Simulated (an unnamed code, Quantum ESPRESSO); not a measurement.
## CdS (Fm-3m): faulty phonon inputs

Aim: a sound run on CdS (Fm-3m), then inputs with one fault each.

Main program and level: Quantum ESPRESSO 7.5; DFT LDA, scalar-relativistic, plane waves, PseudoDojo norm-conserving pseudopotentials.

### 1. The starting structure

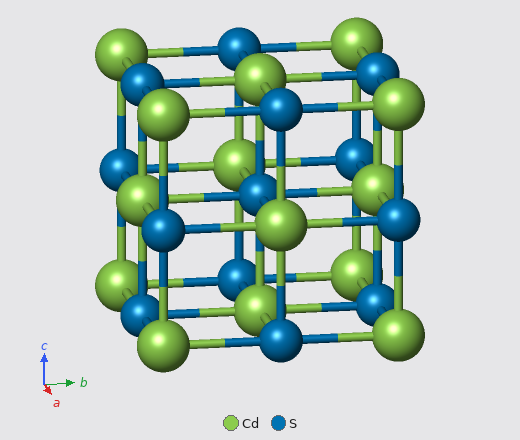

Start, viewed slightly off an axis; cadmium green, sulfur blue. This picture shows the conventional cell, with its axes. Some periodic images of atoms are drawn too.

As a file:

```cif
data_structure
_symmetry_space_group_name_H-M 'Fm-3m'
_symmetry_Int_Tables_number 225
_cell_length_a 5.3419
_cell_length_b 5.3419
_cell_length_c 5.3419
_cell_angle_alpha 90.000
_cell_angle_beta 90.000
_cell_angle_gamma 90.000
_cell_volume 152.44
loop_
_atom_site_label
_atom_site_type_symbol
_atom_site_symmetry_multiplicity
_atom_site_Wyckoff_symbol
_atom_site_fract_x
_atom_site_fract_y
_atom_site_fract_z
_atom_site_occupancy
Cd1 Cd 4 a 0.00000 0.00000 0.00000 1
S1 S 4 b 0.00000 0.50000 0.00000 1
```

### 2. Ground state

Perturbation theory inherits every error of the wavefunctions, so the threshold is set near the limit of the arithmetic. Occupations are smeared.

scf.in reads:

```
 &control
    calculation='scf',
    prefix='x',
    outdir='./tmp',
    pseudo_dir='./pseudo',
    tprnfor=.true.,
    tstress=.true.,
 /
 &system
    ibrav=0,
    nat=2,
    ntyp=2,
    ecutwfc=102.0,
    occupations='smearing',
    smearing='mv',
    degauss=0.02,
 /
 &electrons
    conv_thr=1.0d-12,
    mixing_beta=0.7,
    electron_maxstep=100,
 /
ATOMIC_SPECIES
 Cd    112.4140  Cd.upf
 S      32.0600  S.upf
CELL_PARAMETERS angstrom
    -2.670961206    0.000000000    2.670961206
     0.000000000    2.670961206    2.670961206
    -2.670961206    2.670961206    0.000000000
ATOMIC_POSITIONS crystal
 Cd     0.000000000   0.000000000   0.000000000
 S      0.500000000   0.500000000   0.500000000
K_POINTS automatic
 12 12 12 0 0 0
```

Started as:

```
OMP_NUM_THREADS=1 mpirun -n 4 pw.x -nk 4 -in scf.in > scf.out
```

Output:

```text
[banners, grids, parts of the stress and lines that vanish by symmetry left out]
Program PWSCF v.7.5
     Message from routine setup:
     using ibrav=0 with symmetry is DISCOURAGED, use correct ibrav instead
[...]
kinetic-energy cutoff     =     102.0000  Ry
     charge density cutoff     =     408.0000  Ry
     scf convergence threshold =      1.0E-12
[...]
Exchange-correlation= SLA  PW   NOGX NOGC
                           (   1   4   0   0   0   0   0)
[...]
48 Sym. Ops., with inversion, found
[...]
number of k points=    72  Marzari-Vanderbilt smearing, width (Ry)=  0.0200
[...]
End of self-consistent calculation
[...]
the Fermi energy is    10.8744 ev
!    total energy              =    -372.76624839 Ry
[...]
convergence has been achieved in   9 iterations
[...]
atom    1 type  1   force =     0.00000000   -0.00000000    0.00000000
     atom    2 type  2   force =     0.00000000    0.00000000   -0.00000000
     Total force =     0.000000     Total SCF correction =     0.000000
[...]
total   stress  (Ry/bohr**3)                   (kbar)     P=       -0.82
[...]
XML data file, charge density, pseudopotentials, collected wavefunctions

   JOB DONE.
```

It took 21 s on 4 MPI ranks of Arm Neoverse V2, shared host; 84 s of CPU time.

Numbers from this step:

* volume per atom: 19.05 Å³
* pressure: -0.08200 GPa
* gap on the k-mesh: 0 eV

The cell stands at -0.082 GPa, close enough for phonons.

### 3. Zone-centre response

At q = 0 one unit cell holds all displacements; symmetry groups them into irreducible representations that are solved one by one. With smeared occupations no response to a homogeneous field can be asked.

ph.in reads:

```
phonons
 &inputph
    prefix='x',
    outdir='./tmp',
    fildyn='g.dyn',
    tr2_ph=1.0d-18,
    alpha_mix(1)=0.4,
    nmix_ph=8,
 /
0.000000000 0.000000000 0.000000000
```

Started as:

```
OMP_NUM_THREADS=1 mpirun -n 4 ph.x -nk 4 -in ph.in > ph.out
```

Output:

```text
[banners, grids, parts of the stress and lines that vanish by symmetry left out]
[banner, memory and clock lines left out]
Program PHONON v.7.5

     ./tmp/x.save/

     IMPORTANT: XC functional enforced from input :
     Exchange-correlation= PW
                           (   1   4   0   0   0   0   0)
     Any further DFT definition will be discarded
     Please, verify this is what you really want

     G-vector sticks info

     Reading collected, re-writing distributed wavefunctions in ./tmp/

     Number and degeneracy of irreps per q-point
       N         xq(1)         xq(2)         xq(3)   N irreps
       1   0.000000000   0.000000000   0.000000000       2
        3   3

     Calculation of q =    0.0000000   0.0000000   0.0000000

     phonons

     bravais-lattice index     =            0
     lattice parameter (alat)  =       7.1381  a.u.
     unit-cell volume          =     257.1753 (a.u.)^3
     number of atoms/cell      =            2
     number of atomic types    =            2
     kinetic-energy cut-off    =     102.0000  Ry
     charge density cut-off    =     408.0000  Ry
     convergence threshold     =      1.0E-18
     beta                      =       0.4000
     number of iterations used =            8
     Exchange-correlation= PW
                           (   1   4   0   0   0   0   0)

     celldm(1)=    7.13808  celldm(2)=    0.00000  celldm(3)=    0.00000
     celldm(4)=    0.00000  celldm(5)=    0.00000  celldm(6)=    0.00000

     crystal axes: (cart. coord. in units of alat)
               a(1) = ( -0.7071  0.0000  0.7071 )
               a(2) = (  0.0000  0.7071  0.7071 )
               a(3) = ( -0.7071  0.7071  0.0000 )

     reciprocal axes: (cart. coord. in units 2 pi/alat)
               b(1) = ( -0.7071 -0.7071  0.7071 )
               b(2) = (  0.7071  0.7071  0.7071 )
               b(3) = ( -0.7071  0.7071 -0.7071 )

     Atoms inside the unit cell:

     Cartesian axes

     site n.  atom      mass           positions (alat units)
        1  Cd    112.4140   tau(    1) = (    0.00000    0.00000    0.00000  )
        2  S      32.0600   tau(    2) = (   -0.70711    0.70711    0.70711  )

     Computing dynamical matrix for
                    q = (   0.0000000   0.0000000   0.0000000 )

     49 Sym.Ops. (with q -> -q+G )

     G cutoff =  526.5787  (  35749 G-vectors)     FFT grid: ( 45, 45, 45)

     number of k points=    72  Marzari-Vanderbilt smearing, width (Ry)=  0.0200
                       cart. coord. in units 2pi/alat
        k(    1) = (   0.0000000   0.0000000   0.0000000), wk =   0.0011574
        k(    2) = (  -0.0589256   0.0589256  -0.0589256), wk =   0.0092593
        k(    3) = (  -0.1178511   0.1178511  -0.1178511), wk =   0.0092593
        [... further k-points left out ...]

     PseudoPot. # 1 for Cd read from file:
     ./pseudo/Cd.upf
     Pseudo is Norm-conserving + core correction, Zval = 20.0
     Using radial grid of 1336 points,  6 beta functions with:
                l(1) =   0
                l(2) =   0
                l(3) =   1
                l(4) =   1
                l(5) =   2
                l(6) =   2

     PseudoPot. # 2 for S  read from file:
     ./pseudo/S.upf
     Pseudo is Norm-conserving + core correction, Zval =  6.0
     Using radial grid of 1132 points,  6 beta functions with:
                l(1) =   0
                l(2) =   0
                l(3) =   1
                l(4) =   1
                l(5) =   2
                l(6) =   2

     Mode symmetry, O_h (m-3m)  point group:

     Atomic displacements:
     There are    2 irreducible representations

     Representation     1      3 modes -  To be done

     Representation     2      3 modes -  To be done

     Alpha used in Ewald sum =   2.8000

     Representation #   1 modes #   1   2   3

     Self-consistent Calculation
      thresh= 1.000E-02 alpha_mix =  0.400 |ddv_scf|^2 =  1.288E-07
      thresh= 3.588E-05 alpha_mix =  0.400 |ddv_scf|^2 =  6.775E-09
      thresh= 8.231E-06 alpha_mix =  0.400 |ddv_scf|^2 =  4.571E-10
      thresh= 2.138E-06 alpha_mix =  0.400 |ddv_scf|^2 =  7.241E-12
      thresh= 2.691E-07 alpha_mix =  0.400 |ddv_scf|^2 =  1.824E-13
      thresh= 4.271E-08 alpha_mix =  0.400 |ddv_scf|^2 =  2.281E-14
      thresh= 1.510E-08 alpha_mix =  0.400 |ddv_scf|^2 =  2.216E-16
      thresh= 1.489E-09 alpha_mix =  0.400 |ddv_scf|^2 =  2.757E-18
      thresh= 1.660E-10 alpha_mix =  0.400 |ddv_scf|^2 =  4.061E-19

     End of self-consistent calculation

     Convergence has been achieved

     Representation #   2 modes #   4   5   6

     Self-consistent Calculation
      thresh= 1.000E-02 alpha_mix =  0.400 |ddv_scf|^2 =  7.781E-06
      thresh= 2.789E-04 alpha_mix =  0.400 |ddv_scf|^2 =  3.271E-07
      thresh= 5.719E-05 alpha_mix =  0.400 |ddv_scf|^2 =  6.370E-09
      thresh= 7.981E-06 alpha_mix =  0.400 |ddv_scf|^2 =  5.636E-10
      thresh= 2.374E-06 alpha_mix =  0.400 |ddv_scf|^2 =  1.148E-12
      thresh= 1.072E-07 alpha_mix =  0.400 |ddv_scf|^2 =  2.935E-13
      thresh= 5.418E-08 alpha_mix =  0.400 |ddv_scf|^2 =  5.025E-15
      thresh= 7.089E-09 alpha_mix =  0.400 |ddv_scf|^2 =  1.037E-17
      thresh= 3.220E-10 alpha_mix =  0.400 |ddv_scf|^2 =  2.696E-18
      thresh= 1.642E-10 alpha_mix =  0.400 |ddv_scf|^2 =  8.807E-21

     End of self-consistent calculation

     Convergence has been achieved

     Number of q in the star =    1
     List of q in the star:
          1   0.000000000   0.000000000   0.000000000

     Diagonalizing the dynamical matrix

     q = (    0.000000000   0.000000000   0.000000000 )

 **************************************************************************
     freq (    1) =       0.002558 [THz] =       0.085339 [cm-1]
     freq (    2) =       0.002558 [THz] =       0.085339 [cm-1]
     freq (    3) =       0.002558 [THz] =       0.085339 [cm-1]
     freq (    4) =       4.577016 [THz] =     152.672804 [cm-1]
     freq (    5) =       4.577016 [THz] =     152.672804 [cm-1]
     freq (    6) =       4.577016 [THz] =     152.672804 [cm-1]
 **************************************************************************

     Mode symmetry, O_h (m-3m)  point group:

     freq (   1-   3) =          0.1  [cm-1]   --> T_1u G_15  G_4- I
     freq (   4-   6) =        152.7  [cm-1]   --> T_1u G_15  G_4- I
```

The job ended after 7 min (4 MPI ranks; 28 min of CPU time).

Numbers from this step:

```
largest acoustic frequency at the zone centre before the sum rule : 0.09 cm⁻¹
highest optical zone-centre mode (no LO-TO term)                  : 152.7 cm⁻¹
lowest optical zone-centre mode                                   : 152.7 cm⁻¹
```

The acoustic modes at Γ come out as far as 0.1 cm⁻¹ from zero, where they should vanish, a small numerical error.

### 4. Linear response at Γ: no wavevector line

A fault is put into the input on purpose.

It starts from a fresh copy of the ground state of step 2.

ph.in reads:

```
phonons
 &inputph
    prefix='x',
    outdir='./tmp',
    fildyn='b.dyn',
    tr2_ph=1.0d-18,
    alpha_mix(1)=0.4,
    nmix_ph=8,
 /
```

Output:

```text
[banner, memory and clock lines left out]
Program PHONON v.7.5

 %%%%%%%%%%%%%%%%%%%%%%%%%%%%%%%%%%%%%%%%%%%%%%%%%%%%%%%%%%%%%%%%%%%%%%%%%%%%%%
     Error in routine phq_readin (1):
     reading xq
 %%%%%%%%%%%%%%%%%%%%%%%%%%%%%%%%%%%%%%%%%%%%%%%%%%%%%%%%%%%%%%%%%%%%%%%%%%%%%%

     stopping ...
[abort message of the MPI launcher left out]
[abort message of the MPI launcher left out]
```

Wall time 0.5 s (4 MPI ranks).

The program refused the input: “Error in routine phq_readin (1): reading xq”.

The fault: no wavevector line.

Without ldisp the wavevector has to follow the namelist.

### 5. Ground state: a ground state far from converged

A fault is put into the input on purpose.

scf.in: that of step 2 with these lines changed.

```diff
@@ -18,5 +18,5 @@
  &electrons
-    conv_thr=1.0d-12,
+    conv_thr=0.001,
     mixing_beta=0.7,
-    electron_maxstep=100,
+    electron_maxstep=60,
  /
```

Started as:

```
OMP_NUM_THREADS=1 mpirun -n 4 pw.x -nk 4 -in scf.in > scf.out
```

Output:

```text
[banners, grids, parts of the stress and lines that vanish by symmetry left out]
[banner, memory and clock lines left out]
Program PWSCF v.7.5

[...]
kinetic-energy cutoff     =     102.0000  Ry
     charge density cutoff     =     408.0000  Ry
     scf convergence threshold =      1.0E-03
[...]
Exchange-correlation= SLA  PW   NOGX NOGC
                           (   1   4   0   0   0   0   0)
[...]
48 Sym. Ops., with inversion, found
[...]
number of k points=    72  Marzari-Vanderbilt smearing, width (Ry)=  0.0200
[...]
End of self-consistent calculation
[...]
the Fermi energy is    10.8740 ev
!    total energy              =    -372.76604994 Ry
[...]
convergence has been achieved in   3 iterations
[...]
atom    1 type  1   force =    -0.00000000   -0.00000000   -0.00000000
     atom    2 type  2   force =     0.00000000    0.00000000    0.00000000
     Total force =     0.000000     Total SCF correction =     0.000000
[...]
total   stress  (Ry/bohr**3)                   (kbar)     P=      -44.46
[...]
XML data file, charge density, pseudopotentials, collected wavefunctions
```

Elapsed: 9.3 s, on 4 MPI ranks.

The program raised no error, yet the settings are not those of a careful run.

The fault: a ground state far from converged; the pressure is -4.446 GPa against -0.08200 GPa in the sound run.

Errors of the wavefunctions pass into the response; the ground state has to be converged as tightly as in the sound run.

### 6. Linear response at Γ: a ground state far from converged

The response is run on the faulty ground state of the step before.

It starts from a fresh copy of the ground state of step 5.

ph.in: that of step 4 with these lines changed.

```diff
@@ -8,2 +8,4 @@
     nmix_ph=8,
+    niter_ph=50,
  /
+0.000000000 0.000000000 0.000000000
```

Started as:

```
OMP_NUM_THREADS=1 mpirun -n 4 ph.x -nk 4 -in ph.in > ph.out
```

Output:

```text
[banners, grids, parts of the stress and lines that vanish by symmetry left out]
[banner, memory and clock lines left out]
Program PHONON v.7.5

[...]
Exchange-correlation= PW
                           (   1   4   0   0   0   0   0)
[...]
kinetic-energy cut-off    =     102.0000  Ry
     charge density cut-off    =     408.0000  Ry
     convergence threshold     =      1.0E-18
[...]
Exchange-correlation= PW
                           (   1   4   0   0   0   0   0)
[...]
q = (   0.0000000   0.0000000   0.0000000 )
     49 Sym.Ops. (with q -> -q+G )
     G cutoff =  526.5787  (  35749 G-vectors)     FFT grid: ( 45, 45, 45)
     number of k points=    72  Marzari-Vanderbilt smearing, width (Ry)=  0.0200
[...]
Mode symmetry, O_h (m-3m)  point group:
[...]
Representation #   1 modes #   1   2   3
[...]
End of self-consistent calculation
     Convergence has been achieved
     Representation #   2 modes #   4   5   6
     Self-consistent Calculation
      thresh= 1.000E-02 alpha_mix =  0.400 |ddv_scf|^2 =  7.815E-06
      thresh= 2.796E-04 alpha_mix =  0.400 |ddv_scf|^2 =  3.260E-07
```

Elapsed: 4 min, on 4 MPI ranks.

The run was cut off at its time limit.

The fault: a ground state far from converged.

Errors of the wavefunctions pass into the response; the ground state has to be converged as tightly as in the sound run.

### 7. Summary of results

| Quantity | Value |
| --- | --- |
| No wavevector line (ph.x) | refused: Error in routine phq_readin (1): reading xq |
| A ground state far from converged (pw.x) | ran to the end; the pressure is -4.446 GPa against -0.08200 GPa in the sound run |
| A ground state far from converged (ph.x) | cut off at the time limit |

What this shows: An error message ends the chain for no wavevector line. With a ground state far from converged the run met its time limit without a result.

[Host names and launcher messages were left out of these logs when they were recorded.]

[Logs are printed without paths, hosts, clocks, repeated set-up lines and the standing remarks that a program may print on its own settings, such as how far it seeks lower states.]

[Hosts, paths, dates, database ids (printed as entryN), source tags and the programs' standing remarks are cut or masked in the printed files.]
